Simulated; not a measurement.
# GeH4O4: Born-Oppenheimer dynamics

Aim: follow GeH4O4 for 20 steps at constant energy (300 K) and see how far bonds stretch and how energy moves between motion and potential.

Method: PBE/def2-SVP with D4 dispersion; program: unnamed code, Gaussian basis.

### Step 1. The relaxed structure

An earlier PBE0-D4 in a triple-zeta def2 set relaxation fixed the geometry.

SMILES `[OH][Ge]([OH])([OH])[OH]`, 9 atoms, charge 0, spin multiplicity 1.

Atoms are counted from 1 here; the program's logs count them from 0.

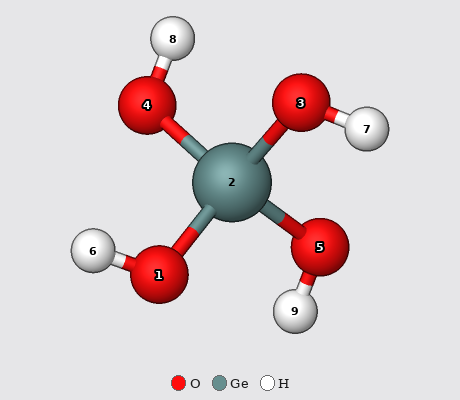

The geometry (oxygen red, germanium teal, hydrogen white); atoms are numbered from 1 in the order of the file.

### Step 2. The run

Input file in.yaml:

```yaml
crystal:
  periodic: [false, false, false]
  atoms:
    - {symbol: O, position_ang: [-0.119744, 1.513506, -0.880634]}
    - {symbol: Ge, position_ang: [0.000079, -0.000093, 0.000029]}
    - {symbol: O, position_ang: [1.488774, -0.906312, -0.208440]}
    - {symbol: O, position_ang: [-1.285849, -1.025086, -0.613669]}
    - {symbol: O, position_ang: [-0.083065, 0.417853, 1.702781]}
    - {symbol: H, position_ang: [-0.492129, 1.390323, -1.757794]}
    - {symbol: H, position_ang: [2.157538, -0.651431, 0.432696]}
    - {symbol: H, position_ang: [-1.074189, -1.958289, -0.526585]}
    - {symbol: H, position_ang: [-0.591426, 1.219529, 1.851606]}
basis:
  gaussian: {orbitals: def2-SVP}
hamiltonian: {xc: {name: PBE}, dispersion: d4}
md: {timestep: 1 fs, n_steps: 20, ensemble: nve, temperature: 300, initial_velocities: maxwell_boltzmann, seed: 910}
```

The run is started by

```console
dft run in.yaml --threads 4 --pin off --events-out ev --progress --plain --max-ram 10444MiB
```

The program printed:

```text
Functional definition: PBE
  name "PBE"
  cite "Perdew, Burke & Ernzerhof, Phys. Rev. Lett. 77, 3865 (1996) doi:10.1103/PhysRevLett.77.3865"
  parent pbe
  parameter kappa = 0.804
  parameter beta = 0.06672455060314922
  exchange = pbe_x(kappa = kappa, mu = beta*pi^2/3)
  correlation = pbe_c(beta = beta)
1155 factors; their error is unknown
mean field evaluation 1: about -64725.3635 eV, gradient 1.0e2 eV
mean field evaluation 2: about -64675.2570 eV, gradient 1.9e2 eV
mean field evaluation 4: about -64743.4788 eV, gradient 6.3e0 eV
mean field evaluation 8: about -64743.5319 eV, gradient 2.7e-2 eV
mean field evaluation 16: about -64743.4766 eV, gradient 9.0e-6 eV
mean field -64743.47661239 eV, -2379.2788808007 hartree, gradient 9.0e-6 eV, S^2 0.000000; 0 other end points of the search recorded, 0 dependent functions left out
the calculation of the forces begins
reference -64743.47664326 eV, -2379.2788819353 hartree; 34, 34 occupied and 74, 74 virtual orbitals, 1155 factors
md step     0: t =     0.00 fs  T =   300.0 K  F+E_penalty+E_count = -64743.65013021 eV  E_kin = 0.271446 eV  conserved = -64743.37868421 eV  (26 SCF iters)
these checks for a lower state are left out or cut short: starts, cluster_reference, orbital_swaps, neighbouring_geometries, increment
1155 factors; their error is unknown
mean field -64743.45349147 eV, -2379.2780311224 hartree, gradient 7.2e-5 eV, S^2 0.000000; 0 other end points of the search recorded, 0 dependent functions left out
the calculation of the forces begins
reference -64743.45352265 eV, -2379.2780322685 hartree; 34, 34 occupied and 74, 74 virtual orbitals, 1155 factors
md step     1: t =     1.00 fs  T =   280.7 K  F+E_penalty+E_count = -64743.62679683 eV  E_kin = 0.254019 eV  conserved = -64743.37277789 eV  (25 SCF iters, 3 dispersion substeps)
these checks for a lower state are left out or cut short: starts, cluster_reference, orbital_swaps, neighbouring_geometries, increment
1155 factors; their error is unknown
mean field -64743.37117923 eV, -2379.2750062036 hartree, gradient 6.4e-5 eV, S^2 0.000000; 0 other end points of the search recorded, 0 dependent functions left out
the calculation of the forces begins
reference -64743.37121083 eV, -2379.2750073649 hartree; 34, 34 occupied and 74, 74 virtual orbitals, 1155 factors
md step     2: t =     2.00 fs  T =   198.5 K  F+E_penalty+E_count = -64743.54428630 eV  E_kin = 0.179644 eV  conserved = -64743.36464234 eV  (25 SCF iters, 3 dispersion substeps)
these checks for a lower state are left out or cut short: starts, cluster_reference, orbital_swaps, neighbouring_geometries, increment
1155 factors; their error is unknown
mean field evaluation 32: about -64743.3502 eV, gradient 5.9e-5 eV
mean field -64743.35023756 eV, -2379.2742366115 hartree, gradient 5.9e-5 eV, S^2 0.000000; 0 other end points of the search recorded, 0 dependent functions left out
the calculation of the forces begins
reference -64743.35026935 eV, -2379.2742377794 hartree; 34, 34 occupied and 74, 74 virtual orbitals, 1155 factors
md step     3: t =     3.00 fs  T =   176.8 K  F+E_penalty+E_count = -64743.52314355 eV  E_kin = 0.160016 eV  conserved = -64743.36312711 eV  (25 SCF iters, 3 dispersion substeps)
these checks for a lower state are left out or cut short: starts, cluster_reference, orbital_swaps, neighbouring_geometries, increment
1155 factors; their error is unknown
mean field -64743.41602414 eV, -2379.2766542236 hartree, gradient 5.8e-5 eV, S^2 0.000000; 0 other end points of the search recorded, 0 dependent functions left out
the calculation of the forces begins
reference -64743.41605573 eV, -2379.2766553846 hartree; 34, 34 occupied and 74, 74 virtual orbitals, 1155 factors
md step     4: t =     4.00 fs  T =   243.9 K  F+E_penalty+E_count = -64743.58870900 eV  E_kin = 0.220665 eV  conserved = -64743.36804437 eV  (25 SCF iters, 3 dispersion substeps)
these checks for a lower state are left out or cut short: starts, cluster_reference, orbital_swaps, neighbouring_geometries, increment
1155 factors; their error is unknown
mean field -64743.49065906 eV, -2379.2793970065 hartree, gradient 6.3e-5 eV, S^2 0.000000; 0 other end points of the search recorded, 0 dependent functions left out
the calculation of the forces begins
reference -64743.49069022 eV, -2379.2793981514 hartree; 34, 34 occupied and 74, 74 virtual orbitals, 1155 factors
md step     5: t =     5.00 fs  T =   316.7 K  F+E_penalty+E_count = -64743.66312224 eV  E_kin = 0.286598 eV  conserved = -64743.37652417 eV  (25 SCF iters, 3 dispersion substeps)
these checks for a lower state are left out or cut short: starts, cluster_reference, orbital_swaps, neighbouring_geometries, increment
1155 factors; their error is unknown
mean field -64743.45793990 eV, -2379.2781945995 hartree, gradient 6.6e-5 eV, S^2 0.000000; 0 other end points of the search recorded, 0 dependent functions left out
the calculation of the forces begins
reference -64743.45797066 eV, -2379.2781957297 hartree; 34, 34 occupied and 74, 74 virtual orbitals, 1155 factors
md step     6: t =     6.00 fs  T =   282.3 K  F+E_penalty+E_count = -64743.63014771 eV  E_kin = 0.255429 eV  conserved = -64743.37471869 eV  (26 SCF iters, 3 dispersion substeps)
these checks for a lower state are left out or cut short: starts, cluster_reference, orbital_swaps, neighbouring_geometries, increment
1155 factors; their error is unknown
mean field -64743.36439837 eV, -2379.2747570117 hartree, gradient 7.4e-5 eV, S^2 0.000000; 0 other end points of the search recorded, 0 dependent functions left out
the calculation of the forces begins
reference -64743.36442886 eV, -2379.2747581321 hartree; 34, 34 occupied and 74, 74 virtual orbitals, 1155 factors
md step     7: t =     7.00 fs  T =   195.1 K  F+E_penalty+E_count = -64743.53629459 eV  E_kin = 0.176566 eV  conserved = -64743.35972830 eV  (26 SCF iters, 3 dispersion substeps)
these checks for a lower state are left out or cut short: starts, cluster_reference, orbital_swaps, neighbouring_geometries, increment
1155 factors; their error is unknown
mean field -64743.40158480 eV, -2379.2761235875 hartree, gradient 7.7e-5 eV, S^2 0.000000; 0 other end points of the search recorded, 0 dependent functions left out
the calculation of the forces begins
reference -64743.40161515 eV, -2379.2761247031 hartree; 34, 34 occupied and 74, 74 virtual orbitals, 1155 factors
md step     8: t =     8.00 fs  T =   227.4 K  F+E_penalty+E_count = -64743.57320458 eV  E_kin = 0.205801 eV  conserved = -64743.36740354 eV  (25 SCF iters, 3 dispersion substeps)
these checks for a lower state are left out or cut short: starts, cluster_reference, orbital_swaps, neighbouring_geometries, increment
1155 factors; their error is unknown
mean field -64743.47619197 eV, -2379.2788653504 hartree, gradient 6.9e-5 eV, S^2 0.000000; 0 other end points of the search recorded, 0 dependent functions left out
the calculation of the forces begins
reference -64743.47622243 eV, -2379.2788664701 hartree; 34, 34 occupied and 74, 74 virtual orbitals, 1155 factors
md step     9: t =     9.00 fs  T =   297.8 K  F+E_penalty+E_count = -64743.64761041 eV  E_kin = 0.269440 eV  conserved = -64743.37817072 eV  (26 SCF iters, 3 dispersion substeps)
these checks for a lower state are left out or cut short: starts, cluster_reference, orbital_swaps, neighbouring_geometries, increment
1155 factors; their error is unknown
mean field evaluation 64: about -64743.4896 eV, gradient 2.7e-2 eV
mean field -64743.43198892 eV, -2379.2772409185 hartree, gradient 6.6e-5 eV, S^2 0.000000; 0 other end points of the search recorded, 0 dependent functions left out
the calculation of the forces begins
reference -64743.43201980 eV, -2379.2772420531 hartree; 34, 34 occupied and 74, 74 virtual orbitals, 1155 factors
md step    10: t =    10.00 fs  T =   256.0 K  F+E_penalty+E_count = -64743.60322973 eV  E_kin = 0.231598 eV  conserved = -64743.37163213 eV  (26 SCF iters, 3 dispersion substeps)
these checks for a lower state are left out or cut short: starts, cluster_reference, orbital_swaps, neighbouring_geometries, increment
1155 factors; their error is unknown
mean field -64743.34265314 eV, -2379.2739578890 hartree, gradient 6.6e-5 eV, S^2 0.000000; 0 other end points of the search recorded, 0 dependent functions left out
the calculation of the forces begins
reference -64743.34268447 eV, -2379.2739590404 hartree; 34, 34 occupied and 74, 74 virtual orbitals, 1155 factors
md step    11: t =    11.00 fs  T =   165.0 K  F+E_penalty+E_count = -64743.51371377 eV  E_kin = 0.149288 eV  conserved = -64743.36442528 eV  (26 SCF iters, 3 dispersion substeps)
these checks for a lower state are left out or cut short: starts, cluster_reference, orbital_swaps, neighbouring_geometries, increment
1155 factors; their error is unknown
mean field -64743.31640245 eV, -2379.2729931940 hartree, gradient 7.0e-5 eV, S^2 0.000000; 0 other end points of the search recorded, 0 dependent functions left out
the calculation of the forces begins
reference -64743.31643400 eV, -2379.2729943536 hartree; 34, 34 occupied and 74, 74 virtual orbitals, 1155 factors
md step    12: t =    12.00 fs  T =   137.0 K  F+E_penalty+E_count = -64743.48725021 eV  E_kin = 0.123990 eV  conserved = -64743.36325984 eV  (25 SCF iters, 3 dispersion substeps)
these checks for a lower state are left out or cut short: starts, cluster_reference, orbital_swaps, neighbouring_geometries, increment
1155 factors; their error is unknown
mean field -64743.37213687 eV, -2379.2750413963 hartree, gradient 6.9e-5 eV, S^2 0.000000; 0 other end points of the search recorded, 0 dependent functions left out
the calculation of the forces begins
reference -64743.37216830 eV, -2379.2750425512 hartree; 34, 34 occupied and 74, 74 virtual orbitals, 1155 factors
md step    13: t =    13.00 fs  T =   192.9 K  F+E_penalty+E_count = -64743.54273475 eV  E_kin = 0.174541 eV  conserved = -64743.36819412 eV  (26 SCF iters, 3 dispersion substeps)
these checks for a lower state are left out or cut short: starts, cluster_reference, orbital_swaps, neighbouring_geometries, increment
1155 factors; their error is unknown
mean field -64743.43229181 eV, -2379.2772520496 hartree, gradient 7.5e-5 eV, S^2 0.000000; 0 other end points of the search recorded, 0 dependent functions left out
the calculation of the forces begins
reference -64743.43232283 eV, -2379.2772531895 hartree; 34, 34 occupied and 74, 74 virtual orbitals, 1155 factors
md step    14: t =    14.00 fs  T =   250.2 K  F+E_penalty+E_count = -64743.60265300 eV  E_kin = 0.226369 eV  conserved = -64743.37628400 eV  (25 SCF iters, 3 dispersion substeps)
these checks for a lower state are left out or cut short: starts, cluster_reference, orbital_swaps, neighbouring_geometries, increment
1155 factors; their error is unknown
mean field -64743.38817898 eV, -2379.2756309328 hartree, gradient 8.0e-5 eV, S^2 0.000000; 0 other end points of the search recorded, 0 dependent functions left out
the calculation of the forces begins
reference -64743.38820956 eV, -2379.2756320566 hartree; 34, 34 occupied and 74, 74 virtual orbitals, 1155 factors
md step    15: t =    15.00 fs  T =   203.9 K  F+E_penalty+E_count = -64743.55834829 eV  E_kin = 0.184497 eV  conserved = -64743.37385109 eV  (26 SCF iters, 3 dispersion substeps)
these checks for a lower state are left out or cut short: starts, cluster_reference, orbital_swaps, neighbouring_geometries, increment
1155 factors; their error is unknown
mean field evaluation 96: about -64743.2956 eV, gradient 1.5e-5 eV
mean field -64743.29560678 eV, -2379.2722289672 hartree, gradient 8.6e-5 eV, S^2 0.000000; 0 other end points of the search recorded, 0 dependent functions left out
the calculation of the forces begins
reference -64743.29563711 eV, -2379.2722300818 hartree; 34, 34 occupied and 74, 74 virtual orbitals, 1155 factors
md step    16: t =    16.00 fs  T =   117.3 K  F+E_penalty+E_count = -64743.46565274 eV  E_kin = 0.106127 eV  conserved = -64743.35952588 eV  (26 SCF iters, 3 dispersion substeps)
these checks for a lower state are left out or cut short: starts, cluster_reference, orbital_swaps, neighbouring_geometries, increment
1155 factors; their error is unknown
mean field -64743.33799456 eV, -2379.2737866893 hartree, gradient 8.5e-5 eV, S^2 0.000000; 0 other end points of the search recorded, 0 dependent functions left out
the calculation of the forces begins
reference -64743.33802486 eV, -2379.2737878028 hartree; 34, 34 occupied and 74, 74 virtual orbitals, 1155 factors
md step    17: t =    17.00 fs  T =   154.8 K  F+E_penalty+E_count = -64743.50797506 eV  E_kin = 0.140100 eV  conserved = -64743.36787520 eV  (25 SCF iters, 3 dispersion substeps)
these checks for a lower state are left out or cut short: starts, cluster_reference, orbital_swaps, neighbouring_geometries, increment
1155 factors; their error is unknown
mean field -64743.41261346 eV, -2379.2765288834 hartree, gradient 8.5e-5 eV, S^2 0.000000; 0 other end points of the search recorded, 0 dependent functions left out
the calculation of the forces begins
reference -64743.41264403 eV, -2379.2765300068 hartree; 34, 34 occupied and 74, 74 virtual orbitals, 1155 factors
md step    18: t =    18.00 fs  T =   225.9 K  F+E_penalty+E_count = -64743.58251173 eV  E_kin = 0.204428 eV  conserved = -64743.37808397 eV  (26 SCF iters, 3 dispersion substeps)
these checks for a lower state are left out or cut short: starts, cluster_reference, orbital_swaps, neighbouring_geometries, increment
1155 factors; their error is unknown
mean field -64743.36932142 eV, -2379.2749379302 hartree, gradient 1.1e-5 eV, S^2 0.000000; 0 other end points of the search recorded, 0 dependent functions left out
the calculation of the forces begins
reference -64743.36935254 eV, -2379.2749390741 hartree; 34, 34 occupied and 74, 74 virtual orbitals, 1155 factors
md step    19: t =    19.00 fs  T =   185.4 K  F+E_penalty+E_count = -64743.53911483 eV  E_kin = 0.167717 eV  conserved = -64743.37139819 eV  (28 SCF iters, 3 dispersion substeps)
these checks for a lower state are left out or cut short: starts, cluster_reference, orbital_swaps, neighbouring_geometries, increment
1155 factors; their error is unknown
mean field -64743.28475360 eV, -2379.2718301202 hartree, gradient 8.7e-5 eV, S^2 0.000000; 0 other end points of the search recorded, 0 dependent functions left out
the calculation of the forces begins
reference -64743.28478529 eV, -2379.2718312847 hartree; 34, 34 occupied and 74, 74 virtual orbitals, 1155 factors
1155 factors; their error is unknown
mean field evaluation 128: about -64743.3441 eV, gradient 1.5e-1 eV
mean field -64743.28475360 eV, -2379.2718301202 hartree, gradient 8.7e-5 eV, S^2 0.000000; 1 other end points of the search recorded, 0 dependent functions left out
the calculation of the forces begins
reference -64743.28478529 eV, -2379.2718312847 hartree; 34, 34 occupied and 74, 74 virtual orbitals, 1155 factors
md step    20: t =    20.00 fs  T =    99.7 K  F+E_penalty+E_count = -64743.45446427 eV  E_kin = 0.090179 eV  conserved = -64743.36428516 eV  (28 SCF iters, 3 dispersion substeps)
Total energy: -64743.45449596 eV, -2379.2780680368 hartree
Atom 0 at    -0.097117     1.539361    -0.929302 Å, force    -1.256825    -0.813419    -0.913093 eV/Å
Atom 1 at     0.011114     0.003803     0.011948 Å, force    -0.075423    -0.138093    -0.127493 eV/Å
Atom 2 at     1.543367    -0.911455    -0.291341 Å, force     0.693429    -0.102346     2.543927 eV/Å
Atom 3 at    -1.319630    -1.055574    -0.627394 Å, force     0.402795     0.699864     0.281914 eV/Å
Atom 4 at    -0.147335     0.434295     1.770151 Å, force     0.429867    -0.717410    -0.779776 eV/Å
Atom 5 at    -0.800661     1.369976    -1.648933 Å, force     1.235503     0.320074     1.171624 eV/Å
Atom 6 at     2.029043    -1.078089     0.619209 Å, force    -1.197956     0.518050    -2.229150 eV/Å
Atom 7 at    -1.089229    -1.965195    -0.372471 Å, force    -0.000307    -0.259911    -0.039510 eV/Å
Atom 8 at    -0.603841     1.286938     1.780131 Å, force    -0.231083     0.493191     0.091558 eV/Å
Dipole moment:    -0.096760    -0.110288     0.165133 e Å
```

It took 15 s on 4 threads of Arm Neoverse V2, shared host.

### Step 3. Frames and traces

Step by step, with energies from the first frame:

```tsv
time (fs)	T (K)	potential (meV)	conserved (meV)	O3–H7 (Å)
0.0	300	0.0	0.00	0.961
1.0	281	23.3	5.91	1.009
2.0	199	105.8	14.04	1.043
3.0	177	127.0	15.56	1.052
4.0	244	61.4	10.64	1.033
5.0	317	-13.0	2.16	0.992
6.0	282	20.0	3.97	0.946
7.0	195	113.8	18.96	0.918
8.0	227	76.9	11.28	0.928
9.0	298	2.5	0.51	0.968
10.0	256	46.9	7.05	1.014
11.0	165	136.4	14.26	1.047
12.0	137	162.9	15.42	1.054
13.0	193	107.4	10.49	1.034
14.0	250	47.5	2.40	0.993
15.0	204	91.8	4.83	0.946
16.0	117	184.5	19.16	0.918
17.0	155	142.2	10.81	0.928
18.0	226	67.6	0.60	0.967
19.0	185	111.0	7.29	1.014
20.0	100	195.7	14.40	1.045
```

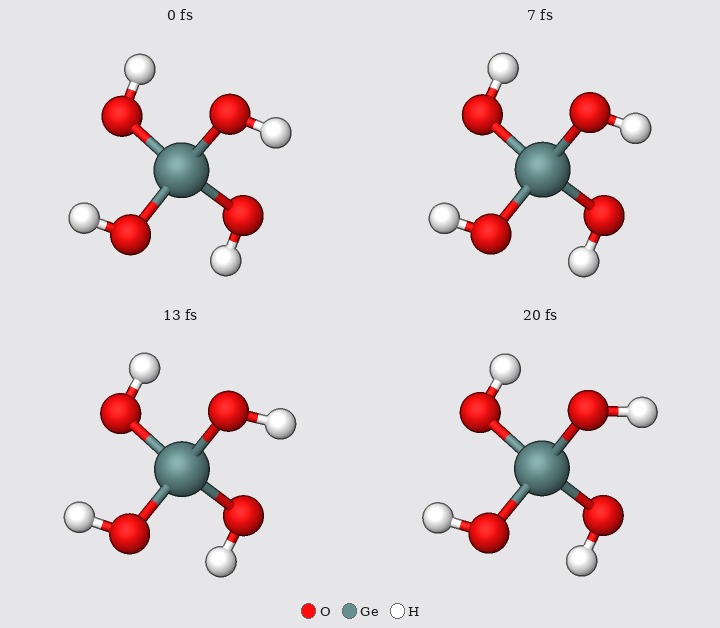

Four frames; sticks are those of the first frame.

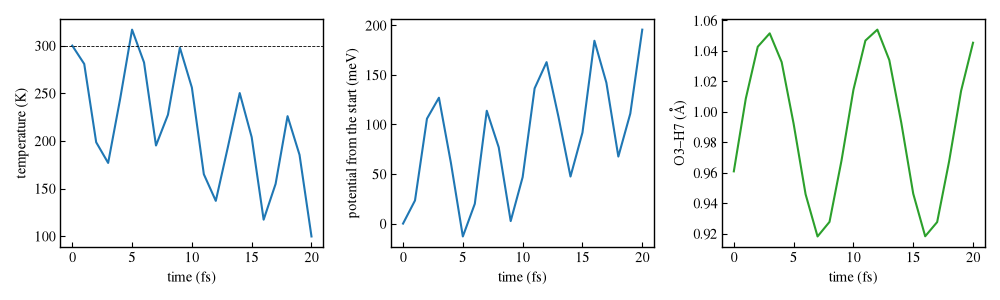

Temperature (the set value dashed), potential energy and the bond that swings most.

Positions (Å) and forces (eV/Å) at 20.0 fs:

```xyz
9

O    -0.097    1.539   -0.929   -1.257   -0.813   -0.913
Ge    0.011    0.004    0.012   -0.075   -0.138   -0.127
O     1.543   -0.911   -0.291    0.693   -0.102    2.544
O    -1.320   -1.056   -0.627    0.403    0.700    0.282
O    -0.147    0.434    1.770    0.430   -0.717   -0.780
H    -0.801    1.370   -1.649    1.236    0.320    1.172
H     2.029   -1.078    0.619   -1.198    0.518   -2.229
H    -1.089   -1.965   -0.372    0.000   -0.260   -0.040
H    -0.604    1.287    1.780   -0.231    0.493    0.092
```

### Step 4. What came out

| quantity | value |
| --- | --- |
| length | 20 steps of 1.0 fs |
| temperature, first and last frame | 300, 100 K |
| temperature, second half | mean 181 K, from 100 to 256 K |
| swing of the potential | 209 meV |
| largest change of the conserved energy | 19.16 meV |
| range of O3–H7 | 0.918 to 1.054 Å |

In words: The temperature starts at 300 K and ranges from 100 to 317 K; in so small a system it swings widely. The conserved energy moves by 19.16 meV, 9.2 % of the potential's swing: the step is long for the fastest motion. O3–H7 swings most, by 0.14 Å; no bond breaks. A run of 20 fs gives no averages.
